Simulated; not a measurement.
# Mg (hcp): from the first guess to the electronic structure

What volume does Mg (hcp) take, and is it a metal or an insulator at this level? The pressure is brought towards zero step by step, and the electronic structure follows.

Computed with an electronic-structure code (DFT PBEsol, scalar-relativistic, plane waves, PAW, unless a step's input says otherwise).

**What was measured.**

Magnesium, hexagonal close-packed (P6₃/mmc)

Q: What is the spacing of the hexagonal planes?
A: STEM fringes in the Mg layers of a Mg/Co multilayer give c/2 = 0.26 ± 0.01 nm, matching bulk Mg [3]. This agrees with the hexagonal close-packed structure but is too coarse to test a computed c.

Q: How stiff is it?
A: Nanoindentation of a diamond-polished polycrystal gives a Young modulus of 38 ± 2 GPa [2], below the usual 45 GPa or so.

Q: How well does it conduct?
A: At room temperature, a film on glass has a resistivity of 5.69 ± 0.06 μΩ cm, above the usual 4.4 μΩ cm or so, probably because of surface oxide or impurities [1]. Phonons and defects supply all of this, so a static, perfect crystal would show none.

Q: What do core-level spectra show?
A: XPS of an argon-sputtered film puts Mg 2p at 48.7 eV [6], a doubtful value about 1 eV below the usual one. In ball-milled Mg(B₃H₈)₂–MgH₂, a small, broad X-ray absorption peak near 1300 eV is assigned to metallic Mg at the surface [5].

Q: How does its deposition compare with sodium's?
A: In tetrahydrofuran, cyclic voltammetry places Mg deposition 0.57 V above that of Na [4], which is not a difference of standard potentials.

Sources

[1] "The highly tunable Mg-Ni-H switchable mirror system" (2005, arXiv:cond-mat/0503147)
[2] "Enhancing Magnesium Bioactivity for Biomedical Applications: Effects of Laser Texturing and Sandblasting on Surface Properties" (2024, doi:10.3390/ma17204978)
[3] "Investigation of the thermal stability of Mg/Co periodic multilayers for EUV applications" (2011, arXiv:1112.1292)
[4] "Magnesium-Sodium Hybrid Battery With High Voltage, Capacity and Cyclability" (2018, doi:10.3389/fchem.2018.00611)
[5] "Thermal Conversion of Unsolvated Mg(B3H8)2 to BH4– in the Presence of MgH2" (2021, doi:10.1021/acsaem.1c00159)
[6] "Destabilized Passivation Layer on Magnesium-Based Intermetallics as Potential Anode Active Materials for Magnesium Ion Batteries" (2019, doi:10.3389/fchem.2019.00007)

The values used for the comparison:

“Thermoelastic equation of state and melting of Mg metal at high pressure and high temperature”, 2019, arxiv:1909.00645 quotes, for a powder of Mg at 300 K: lattice constant a 3.209 ± 0.002 Å; lattice constant c 5.211 ± 0.003 Å.

How close the calculation comes is told below.

## (1) The system as given

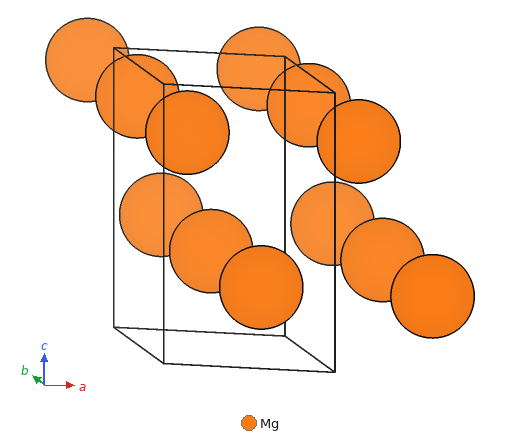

The starting structure, seen slightly off an axis (magnesium orange). 2×3×1 cells are drawn.

Coordinates:

```cif
data_structure
_symmetry_space_group_name_H-M 'P6_3/mmc'
_symmetry_Int_Tables_number 194
_cell_length_a 3.2100
_cell_length_b 3.2100
_cell_length_c 5.2130
_cell_angle_alpha 90.000
_cell_angle_beta 90.000
_cell_angle_gamma 120.000
_cell_volume 46.52
loop_
_atom_site_label
_atom_site_type_symbol
_atom_site_symmetry_multiplicity
_atom_site_Wyckoff_symbol
_atom_site_fract_x
_atom_site_fract_y
_atom_site_fract_z
_atom_site_occupancy
Mg1 Mg 2 d 0.33333 0.66667 0.75000 1
```

## (2) Full relaxation

input.yaml reads:

```yaml
crystal:
  lattice:
    - [3.21, 0.0, 0.0]
    - [-1.605, 2.7799415461, 0.0]
    - [0.0, 0.0, 5.21304]
  atoms:
    - { symbol: Mg, position: [0.3333333333, 0.6666666667, 0.75] }
    - { symbol: Mg, position: [0.6666666667, 0.3333333333, 0.25] }
basis:
  ecutwfc: 420
  ecutrho_ratio: 4
kpoints:
  mp_grid: { grid: [16, 16, 8] }
hamiltonian:
  xc: pbesol
scf:
  occupations: { method: gaussian, width: 0.05 }
output:
  forces: true
  stress: true
  eigenvalues: true
relax:
  f_tol: 0.01
  max_steps: 60
  cell: { stress_tol: 0.15 }
```

The program printed, cut to the lines that bear on the results:

```text
Warning: RAYON_NUM_THREADS=4 ignored (pool sized by the plan → 4); use --threads N
[...]
Pseudopotentials: kind: paw
Pseudopotential: Mg, paw, valence charge 10, recommended cutoff 420 eV (normal), Mg.paw
Functional definition: PBEsol
[...]
Crystal: 2 atoms, lattice volume = 46.519 Å³
Basis set: ecut = 420 eV, 941 PW (Γ), exchange–correlation on 48×48×72 points (8 copies of the dense FFT grid, shifted against one another)
Bands: 14, of which v1, the nominal top of the filled ones, is band 10 counted from 1 (9 counted from 0)
Symmetry: 24 space group operations
Space group: P63/mmc (ITA 194), of the structure as read, at distance tolerance 3.6e-5 Å
k-points: 150 of 2048
[...]
SCF iter   1: F=—  HF=-3824.093725 eV  |F-HF|=—  |Δ(HF+E_count)|=         —  Δρ=1.88e-3  dr2=7.69e-4  ethr=1.77e-3  ⟨swp⟩=5.6  Hψ=10832  notcnv=0
[...]
relax step   1: F+E_penalty+E_count = -3824.09243236 eV  Δ(F+E_penalty+E_count) = +0.000e0 eV  max|allowed force component| = 1.110e-16 eV/Å  Δτ_max = 0.0000 Å  P = -1.134 GPa  Ω = 46.519 Å³  (6 SCF iters, dr2 threshold 1.00e-7 eV, accepted)
[...]
relax step   3: F+E_penalty+E_count = -3824.09822080 eV  Δ(F+E_penalty+E_count) = -3.464e-4 eV  max|allowed force component| = 5.551e-17 eV/Å  Δτ_max = 0.0000 Å  P = +0.028 GPa  Ω = 45.004 Å³  energy of the carried Pulay correction = +2.248e-5 eV  (3 SCF iters, dr2 threshold 2.00e-7 eV, accepted)
[...]
relax step   4: F+E_penalty+E_count = -3824.09819778 eV  Δ(F+E_penalty+E_count) = +2.302e-5 eV  max|allowed force component| = 7.401e-17 eV/Å  Δτ_max = 0.0000 Å  P = +0.029 GPa  Ω = 45.004 Å³  stress off target by 3.96e-2 GPa  SCF on the basis re-selected at this cell (its energy is not [...]
SCF converged after 3 iterations
Free energy (F): -3824.098198 eV
[...]
E sigma→0 (E₀):  -3824.097597 eV
Entropy (-TS):   -0.001202 eV (-0.601 meV/atom)
Fermi energy:    5.783991 eV
[...]
--- Forces (eV/Å), atoms counted from 1 ---
  atom   1  Mg     0.00000000    -0.00000000    -0.00000000
  atom   2  Mg    -0.00000000     0.00000000     0.00000000
[...]
--- Stress (GPa, compression-positive) ---
        0.039602       0.000000      -0.000000
        0.000000       0.039602      -0.000000
       -0.000000      -0.000000       0.006946
  P = ⅓ Tr σ = 0.0287 GPa (0.287 kbar)
--- Band table (eV; the first three rows and the last of 150) ---
  k-point 0: bands = ["-69.8505", "-69.8471", "-36.8109", "-36.7795", "-36.7795", "-36.7742", "-36.7739", "-36.7739", "-1.2440", "4.1019", "4.6073", "16.7369", "16.7369", "16.8675"]
[...]
--- Relaxed structure (3 steps of the walk, 3 accepted, 1 SCFs on fresh bases) ---
  F+E_penalty+E_count = -3824.09819778 eV   max|allowed force component| = 7.401e-17 eV/Å   (the final SCF, on the basis selected at the relaxed cell)
  cell:  # Å, volume = 45.0038 Å³
    - [3.1836587926858617, 7.334271484167144e-33, 0.0]
    - [-1.5918293963429309, 2.757129391447652, -3.2750774840130934e-33]
    - [0.0, -6.1415355841075366e-33, 5.127027625778012]
  atoms:
    - { symbol: Mg, position: [0.33333333333333337, 0.6666666666666667, 0.75] }
    - { symbol: Mg, position: [0.6666666666666667, 0.33333333333333337, 0.25] }
```

Wall time 8.3 s (4 threads of an x86-64 CPU, shared host); peak memory 0.47 GiB.

How the relaxation went:

| step | energy from step 1 (meV/atom) | largest force component (eV/Å) | pressure (GPa) | volume (Å³/atom) |
| --- | --- | --- | --- | --- |
| 1 | 0.0 | 0.000 | -1.13 | 23.260 |
| 2 | -2.7 | 0.000 | -0.24 | 22.666 |
| 3 | -2.9 | 0.000 | 0.03 | 22.502 |
| 4 | -2.9 | 0.000 | 0.03 | 22.502 |

Step 1 is the start. Step 4 repeats the geometry before it on a plane-wave basis chosen anew for the final cell, which leaves the energy as it was. The run keeps the 24 symmetry operations that it found, so it can't reach a distortion that breaks them.

In short: volume 22.502 Å³/atom, pressure 0.03 GPa, a metal on this mesh.

## (3) The cell, before and after

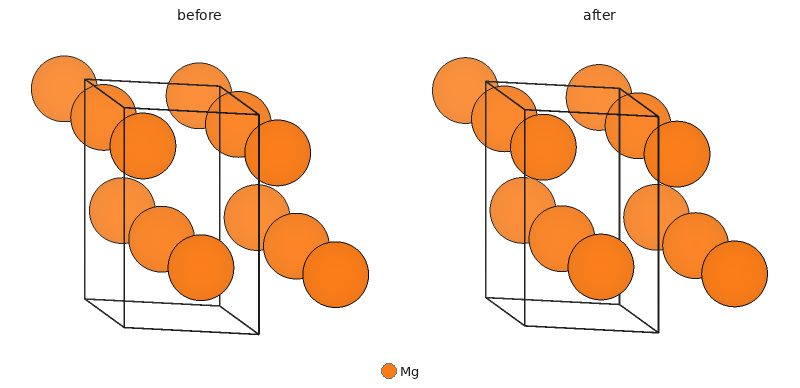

The structure before (left) and after (right), at one scale.

The cell before and after:

| cell as typed | before | after | change |
| --- | --- | --- | --- |
| a (Å) | 3.210 | 3.184 | -0.8 % |
| b (Å) | 3.210 | 3.184 | -0.8 % |
| c (Å) | 5.213 | 5.127 | -1.6 % |
| volume (Å³/atom) | 23.260 | 22.502 | -3.3 % |
| shortest distance (Å) | 3.198 | 3.154 | -1.4 % |
| space group | P6_3/mmc | P6_3/mmc | same |

## (4) A single point with the electronic structure

input.yaml reads:

```yaml
crystal:
  lattice:
    - [3.1836587927, 0.0, 0.0]
    - [-1.5918293963, 2.7571293914, 0.0]
    - [0.0, 0.0, 5.1270276258]
  atoms:
    - { symbol: Mg, position: [0.3333333333, 0.6666666667, 0.75] }
    - { symbol: Mg, position: [0.6666666667, 0.3333333333, 0.25] }
basis:
  ecutwfc: 420
  ecutrho_ratio: 4
kpoints:
  mp_grid: { grid: [16, 16, 8] }
  band_path:
    path:
      - [[0.0, 0.0, 0.0], [0.5, 0.0, 0.0], [0.33333333, 0.33333333, 0.0], [0.0, 0.0, 0.0], [0.0, 0.0, 0.5], [0.5, 0.0, 0.5], [0.33333333, 0.33333333, 0.5], [0.0, 0.0, 0.5]]
      - [[0.5, 0.0, 0.5], [0.5, 0.0, 0.0]]
      - [[0.33333333, 0.33333333, 0.5], [0.33333333, 0.33333333, 0.0]]
    npoints: 14
hamiltonian:
  xc: pbesol
scf:
  occupations: { method: gaussian, width: 0.05 }
output:
  forces: true
  stress: true
  eigenvalues: true
  populations: true
  dos: { projected: true, de: 0.02, nscf_kmesh: { grid: [24, 24, 12] } }
  bader: true
```

The program printed:

```text
Warning: RAYON_NUM_THREADS=4 ignored (pool sized by the plan → 4); use --threads N
Engine: dft, x86_64-unknown-linux-gnu
Pseudopotentials: kind: paw
Pseudopotential: Mg, paw, valence charge 10, recommended cutoff 420 eV (normal), Mg.paw
Functional definition: PBEsol
  exchange = pbesol_x
  correlation = pbesol_c
Crystal: 2 atoms, lattice volume = 45.004 Å³
Basis set: ecut = 420 eV, 881 PW (Γ), exchange–correlation on 48×48×72 points (8 copies of the dense FFT grid, shifted against one another)
Bands: 14, of which v1, the nominal top of the filled ones, is band 10 counted from 1 (9 counted from 0)
Symmetry: 24 space group operations
Space group: P63/mmc (ITA 194), of the structure as read, at distance tolerance 3.6e-5 Å
k-points: 150 of 2048
Non-local potential: Mg, projectors of the file, l = 0: 3, l = 1: 2, l = 2: 1
PAW form: soft (Blöchl's): semilocal exchange-correlation on the pseudo side does not see the compensation charge
PAW frozen core: Mg, regenerated for the run's functional, and the local potential with it (the file was generated under x = pbe(κ = 0.804, μ = 0.2195149727645171), c = pbe(β = 0.06672455060314922))
PAW one-centre angular grid: Mg, 110 points (default); XC on 64 Gauss nodes
Initial density: superposition of atomic densities (neutral atoms: chi_scale 0, normalization atom), corrected by the library's trained network
Initial wavefunctions: pseudopotential atomic-orbital guess
Functional: x = pbesol(κ = 0.804, μ = 0.12345679012345678), c = pbesol(β = 0.046)
SCF iter   1: F=—  HF=-3824.099560 eV  |F-HF|=—  |Δ(HF+E_count)|=         —  Δρ=2.03e-3  dr2=9.24e-4  ethr=1.77e-3  ⟨swp⟩=5.5  Hψ=10780  notcnv=0
preconditioner: auto → none  [metal: Δε(μ)=0.014 eV  Ē_g=6.989 eV  σ=0.050 eV  W_gap=0.16  n_scr=8 (ndim 8)  ℏωp=11.1 eV  f_vac=0.000  D(μ)=0.97/eV (n_scr^D=2)  sad-step TF]
SCF iter   2: F=—  HF=-3824.098304 eV  |F-HF|=—  |Δ(HF+E_count)|=   1.26e-3  Δρ=9.21e-4  dr2=2.59e-4  ethr=4.62e-6  ⟨swp⟩=2.4  Hψ=4857  notcnv=0
SCF iter   3: F=—  HF=-3824.098207 eV  |F-HF|=—  |Δ(HF+E_count)|=   9.70e-5  Δρ=1.47e-4  dr2=9.00e-6  ethr=1.30e-6  ⟨swp⟩=2.0  Hψ=3512  notcnv=0
SCF iter   4: F=—  HF=-3824.098198 eV  |F-HF|=—  |Δ(HF+E_count)|=   8.63e-6  Δρ=4.08e-5  dr2=3.59e-7  ethr=4.50e-8  ⟨swp⟩=2.0  Hψ=3433  notcnv=0
iter 5 did not close the SCF: its close was put off for the readings that it lacked (scf_convergence_deferred on its scf_iter line)
SCF iter   5: F=-3824.098198 eV  HF=-3824.098198 eV  |F-HF|=2.24e-8  |Δ(HF+E_count)|=   3.29e-7  Δρ=9.32e-6  dr2=1.94e-8  ethr=1.80e-9  ⟨swp⟩=2.0  Hψ=3474  notcnv=0
SCF iter   6: F=-3824.098198 eV  HF=-3824.098198 eV  |F-HF|=2.68e-11  |Δ(HF+E_count)|=   1.46e-8  Δρ=4.37e-7  dr2=3.46e-11  ethr=9.68e-11  ⟨swp⟩=2.2  Hψ=6589  notcnv=0
SCF 1 converged in 6 iterations: F = -3824.098198 eV  dr2 = 3.46e-11
NSCF: frozen V_eff on 129 k-points
NSCF: frozen V_eff on 427 k-points
SCF converged after 6 iterations
Free energy (F): -3824.098198 eV
Harris-Foulkes:  -3824.098198 eV  (|F-HF|=2.68e-11)
Internal energy: -3824.096995 eV  (E = F + TS)
E sigma→0 (E₀):  -3824.097597 eV
Entropy (-TS):   -0.001202 eV (-0.601 meV/atom)
Fermi energy:    5.783991 eV
--- Per-component energies (eV) ---
  E_band       = -708.859375
  E_kinetic    = 149.962184
  E_local      = -3225.150224  (includes V_loc(G=0)·N_el)
  E_nonlocal   = 192.721678
  E_hartree    = 1150.190108
  E_xc         = -56.367912
  E_vxc        = -73.082814  (∫ρ·V_xc dr)
  E_paw        = -562.511808  (= ΣΔE_a)
  E_vpaw       = -53.690224  (= ΣTr[D̂ρ^β])
  E_aug_tail   = -0.000005  (compensation charges beyond the density's cutoff)
  E_ewald      = -1473.058741
  E_core_change = 0.117725  (= ΣΔE_core)
  E_smearing   = -0.001202  (= −TS)
  E_closure    = -0.000000  (closes the sum)
  Σ components = -3824.098198   (vs F -3824.098198, Δ=0.00e0)
--- Forces (eV/Å), atoms counted from 1 ---
  atom   1  Mg     0.00000000     0.00000000     0.00000000
  atom   2  Mg     0.00000000    -0.00000000    -0.00000000
  max |Σ_I F_I| component: 9.25e-18 eV/Å
--- Stress (GPa, compression-positive) ---
        0.039593       0.000000       0.000000
        0.000000       0.039593       0.000000
        0.000000       0.000000       0.006934
  P = ⅓ Tr σ = 0.0287 GPa (0.287 kbar)
--- Band table (eV; the first three rows and the last of 150) ---
  k-point 0: bands = ["-69.8506", "-69.8471", "-36.8109", "-36.7795", "-36.7795", "-36.7743", "-36.7739", "-36.7739", "-1.2440", "4.1019", "4.6073", "16.7369", "16.7369", "16.8675"]
  k-point 1: bands = ["-69.8504", "-69.8472", "-36.8095", "-36.7793", "-36.7793", "-36.7757", "-36.7741", "-36.7741", "-1.1540", "3.0476", "5.8159", "16.8073", "16.8073", "16.9283"]
  k-point 2: bands = ["-69.8501", "-69.8476", "-36.8055", "-36.7797", "-36.7787", "-36.7787", "-36.7747", "-36.7747", "-0.8846", "1.9341", "7.3920", "15.0303", "17.0110", "17.0110"]
  k-point 149: bands = ["-69.8466", "-69.8466", "-36.8028", "-36.8028", "-36.7940", "-36.7940", "-36.7810", "-36.7810", "5.6005", "5.6005", "6.6325", "6.6325", "7.5507", "7.5507"]
--- Löwdin populations: 2 sites ---
  site symbol       q [e]
     0     Mg      9.4604
     1     Mg      9.4604
  spilling = 0.053961 (of n_electrons = 20.000000)
--- Bader charges: 2 sites ---
  site symbol  charge [e]  shift [e]
     0     Mg      0.0000     0.0000
     1     Mg      0.0000     0.0000
  estimated error of the sums over rays = 6.4e-5 e
```

It took 9.9 s on 4 threads of an x86-64 CPU, shared host; peak memory 0.47 GiB.

In short: volume 22.502 Å³/atom, pressure 0.03 GPa, metallic.

Levels next to the Fermi level at the named points, in eV from the Fermi level:

| point | filled | empty |
| --- | --- | --- |
| Γ | -7.03 -1.68 -1.18 |  |
| M | -2.21 -2.19 |  |
| K | -0.68 -0.64 -0.64 |  |
| A | -5.60 -5.60 |  |
| L | -1.14 -0.47 -0.47 |  |
| H |  | 0.17 0.17 0.64 |

Empty levels over 1.6 eV, where the set of bands solved is no longer complete, are left out.

Where fewer filled levels are listed, no further ones lie within 9 eV under the Fermi level in the band file.

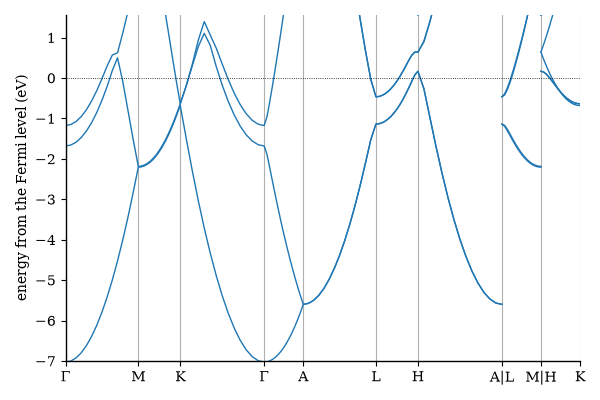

Bands along the path. Levels are joined in order of energy over 14 intervals a leg, so crossings can look like kinks. Deeper bands lie below the window.

Counts of states by energy window, in eV from the Fermi level:

| from | to | total | Mg 3s |
| --- | --- | --- | --- |
| -7 | -6 | 0.19 | 0.19 |
| -6 | -5 | 0.37 | 0.37 |
| -5 | -4 | 0.49 | 0.48 |
| -4 | -3 | 0.60 | 0.55 |
| -3 | -2 | 0.70 | 0.56 |
| -2 | -1 | 0.83 | 0.45 |
| -1 | 0 | 0.78 | 0.27 |
| 0 | 1 | 0.89 | 0.31 |

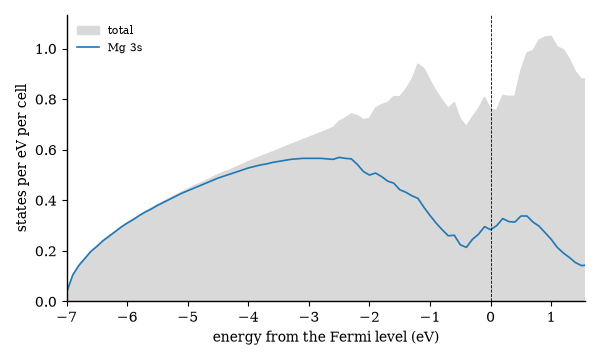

Total and projected density of states, in bins of 0.1 eV; the range shown is -7 to 1.558 eV.

The projection uses the shells of the potentials' files: it has no valence p orbitals on Mg, so such weight is missing from the shares.

## (5) Outcome

| quantity | value |
| --- | --- |
| space group | P6_3/mmc (No. 194) |
| conventional cell | a = 3.184 Å, b = 3.184 Å, c = 5.127 Å, α = 90.00°, β = 90.00°, γ = 120.00° |
| volume | 22.502 Å³/atom |
| pressure | 0.03 GPa |
| gap | none (metal) |
| states at the Fermi level | 0.75 per eV per cell |

In words: Over the one relaxation shown the cell moved from 23.26 to 22.50 Å³/atom, a change of -3.3 %, where the pressure is zero within 0.03 GPa. Bands cross the Fermi level, so it is a metal at this level. Against the measured lattice constant a of Mg, 3.209 Å (300 K; powder; quoted in “Thermoelastic equation of state and melting of Mg metal at high pressure and high temperature”, 2019, arxiv:1909.00645), the calculated 3.184 Å is off by -0.8 %. The calculation is for 0 K without zero-point motion. Measured lattice constant c of Mg: 5.211 Å (300 K; powder; quoted in “Thermoelastic equation of state and melting of Mg metal at high pressure and high temperature”, 2019, arxiv:1909.00645). This calculation gives 5.127 Å (-1.6 %). 2 values of this kind are on record (5.211 to 5.213 Å); this one was drawn at random, those with a stated uncertainty first.
